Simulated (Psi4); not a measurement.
**PBE0/aug-cc-pVDZ run of C2H3Br (vinyl bromide)**

What is the vertical singlet–triplet gap of C2H3Br (vinyl bromide) at PBE0/aug-cc-pVDZ? 

The calculation is run with Psi4 1.11.

2 further runs of the same task are left out: 2 set aside as unsound or not needed.

**What was measured.**

From NIST CCCBDB, for the gas: dipole moment 1.42 D.

The results are compared with them further down.

### Step 1. The structure to begin with

C2H3Br: 6 atoms, total charge 0, spin state singlet. SMILES: `C=CBr`. The coordinates come from a PBE0-D4/def2-TZVP relaxation.

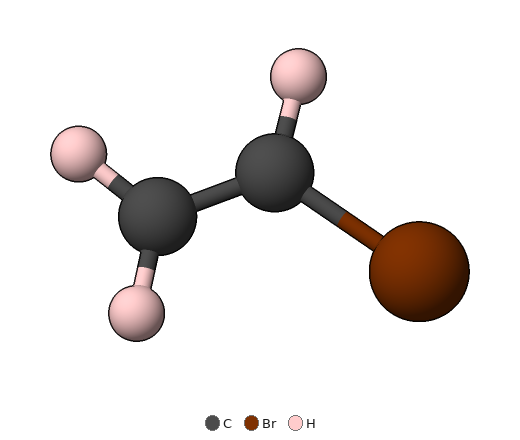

Viewed from a chosen angle; carbon dark grey, bromine brown, hydrogen pink.

### Step 2. Energy and forces at PBE0/aug-cc-pVDZ

The input, job.in:

```
memory 1600 mb

molecule geom {
  0 1
  C     -0.550460     0.207600    -0.473000
  C      0.418150     0.025740     0.403150
  Br     1.201850    -1.649360     0.746820
  H     -0.963860    -0.603240    -1.059290
  H     -0.955390     1.202650    -0.619610
  H      0.849720     0.816610     1.001930
  units angstrom
  symmetry c1
}

set basis aug-cc-pVDZ
set puream true
set e_convergence 1e-09
set d_convergence 1e-08
set scf_type pk
set dft_radial_points 99
set dft_spherical_points 590

result, w = gradient('pbe0', return_wfn=True)
print_variables()
```

Run with:

```bash
$ psi4 -n 1 job.in job.out
```

job.out:

```text
[...]
  Running in c1 symmetry.
[...]
  Nuclear repulsion =  145.186770947368899
[...]
  Multiplicity = 1
[...]
  Nalpha       = 25
  Nbeta        = 25
[...]
    Number of basis functions: 109
[...]
   @RKS iter   1: -2651.40206104314620   -1.49393e+00   7.80764e-03 DIIS/ADIIS
[...]
   @RKS iter  12: -2651.72970431229396   -9.09495e-13   2.32447e-09 DIIS
[...]
    Orbital Energies [Eh]
    ---------------------
    Doubly Occupied:
       1A   -483.292512     2A    -62.695598     3A    -56.469955
       4A    -56.466817     5A    -56.466631     6A    -10.298210
       7A    -10.251595     8A     -8.801813     9A     -6.612818
      10A     -6.600971    11A     -6.600412    12A     -2.694494
      13A     -2.691040    14A     -2.690615    15A     -2.680969
      16A     -2.680966    17A     -0.862631    18A     -0.767283
      19A     -0.603056    20A     -0.501399    21A     -0.461410
      22A     -0.385683    23A     -0.363405    24A     -0.306481
      25A     -0.274197
[...]
  @RKS Final Energy: -2651.72970431229396
   => Energetics <=
    Nuclear Repulsion Energy =            145.1867709473688990
    One-Electron Energy =               -3974.4688052764718122
    Two-Electron Energy =                1255.1561637626502943
    DFT Exchange-Correlation Energy =     -77.6038337458417402
    Empirical Dispersion Energy =           0.0000000000000000
    VV10 Nonlocal Energy =                  0.0000000000000000
    Total Energy =                      -2651.7297043122939613
[...]
 Multipole Moments:
 ------------------------------------------------------------------------------------
     Multipole            Electronic (a.u.)      Nuclear  (a.u.)        Total (a.u.)
 ------------------------------------------------------------------------------------
 L = 1.  Multiply by 2.5417464519 to convert [e a0] to [Debye]
 Dipole X            :          5.9715033           -6.2451275           -0.2736242
 Dipole Y            :         -8.0550131            8.5521462            0.4971331
 Dipole Z            :          3.7441132           -3.8850681           -0.1409549
 Magnitude           :                                                    0.5847049
[...]
  -Total Gradient:
     Atom            X                  Y                   Z
    ------   -----------------  -----------------  -----------------
       1        0.005253638676    -0.000428355334     0.004884892805
       2       -0.005056245893     0.002163119790    -0.004283381646
       3       -0.001428451702     0.002845308674    -0.000676272943
       4        0.001893476511     0.003449494249     0.002622696207
       5        0.001707213662    -0.004366286662     0.000577167575
       6       -0.002369093126    -0.003666295067    -0.003125311738
[...]
```

It took 1.9 min on 1 thread of Intel Xeon Platinum 8259CL at 2.50GHz (Skylake/Cascade Lake), shared host; peak memory 0.76 GiB.

### Step 3. The triplet: the energy at UPBE0/aug-cc-pVDZ

The input, calc.in:

```
memory 1600 MB

molecule system {
  0 3
  C     -0.550460     0.207600    -0.473000
  C      0.418150     0.025740     0.403150
  Br     1.201850    -1.649360     0.746820
  H     -0.963860    -0.603240    -1.059290
  H     -0.955390     1.202650    -0.619610
  H      0.849720     0.816610     1.001930
  symmetry c1
}

set {
  reference            uks
  puream               true
  e_convergence        1e-09
  d_convergence        1e-08
  scf_type             pk
  dft_radial_points    99
  dft_spherical_points 590
  maxiter              100
}

energy_value, wavefunction = energy("pbe0/aug-cc-pVDZ", return_wfn=True)
oeprop(wavefunction, "MULLIKEN_CHARGES", "LOWDIN_CHARGES", "DIPOLE", title="PBE0")
```

Run with:

```bash
$ psi4 calc.in calc.out -n 1
```

calc.out, cut to the lines that bear on the results:

```text
[...]
  Running in c1 symmetry.
[...]
  Nuclear repulsion =  145.186770947368899
[...]
  Multiplicity = 3
[...]
  Nalpha       = 26
  Nbeta        = 24
[...]
    Number of basis functions: 109
[...]
   @UKS iter   1: -2650.90043919540221   -9.92311e-01   9.62167e-03 DIIS/ADIIS
[...]
   @UKS iter  15: -2651.57817532542049    1.36424e-12   1.78747e-09 DIIS
[...]
   @S^2 Observed:                2.008896923E+00
[...]
  @UKS Final Energy: -2651.57817532542049
   => Energetics <=
    Nuclear Repulsion Energy =            145.1867709473688990
    One-Electron Energy =               -3973.7070526798461287
    Two-Electron Energy =                1254.5722538415113831
    DFT Exchange-Correlation Energy =     -77.6301474344546136
    Empirical Dispersion Energy =           0.0000000000000000
    VV10 Nonlocal Energy =                  0.0000000000000000
    Total Energy =                      -2651.5781753254204887
[...]
 Multipole Moments:
 ------------------------------------------------------------------------------------
     Multipole            Electronic (a.u.)      Nuclear  (a.u.)        Total (a.u.)
 ------------------------------------------------------------------------------------
 L = 1.  Multiply by 2.5417464519 to convert [e a0] to [Debye]
 Dipole X            :          6.1614499           -6.2451275           -0.0836776
 Dipole Y            :         -8.2394153            8.5521462            0.3127309
 Dipole Z            :          3.8803767           -3.8850681           -0.0046915
 Magnitude           :                                                    0.3237662
[...]
  Mulliken Charges: (a.u.)
   Center  Symbol    Alpha    Beta     Spin     Total
       1     C     3.28183  2.11587  1.16596  0.60231
       2     C     3.32690  2.41014  0.91677  0.26296
       3    BR    17.44423 17.29516  0.14908  0.26061
       4     H     0.63678  0.71061 -0.07383 -0.34740
       5     H     0.60476  0.68616 -0.08140 -0.29092
       6     H     0.70549  0.78207 -0.07658 -0.48756
   Total alpha = 26.00000, Total beta = 24.00000, Total charge = -0.00000
  Lowdin Charges: (a.u.)
   Center  Symbol    Alpha    Beta     Spin     Total
[...]
```

It took 85 s on 1 thread of Intel Xeon Platinum 8259CL at 2.50GHz (Skylake/Cascade Lake), shared host; peak memory 0.76 GiB.

### Step 4. Results

Level: PBE0/aug-cc-pVDZ.

| quantity | value |
| --- | --- |
| singlet: total energy | -2651.72970 Eh |
| singlet: dipole moment | 1.49 D |
| singlet: HOMO energy | -7.46 eV |
| singlet: LUMO energy | -0.46 eV |
| singlet: HOMO–LUMO gap | 7.00 eV |
| singlet: largest force on an atom | 0.370 eV/Å |
| triplet: total energy | -2651.57818 Eh |
| triplet: dipole moment | 0.82 D |
| triplet: HOMO energy (highest over α and β) | -3.64 eV |
| triplet: ⟨S²⟩ | 2.009 |
| vertical energy of the triplet above the singlet | 4.123 eV |

What this shows: At this shape the triplet lies 4.12 eV (398 kJ/mol) above the singlet. The largest force (singlet) is 0.37 eV/Å: the shape isn't a stationary point for this species at this level. At PBE0/aug-cc-pVDZ: Experiment gives 1.42 D for the dipole moment (NIST CCCBDB), so the computed value is 0.07 D (5 %) too high.
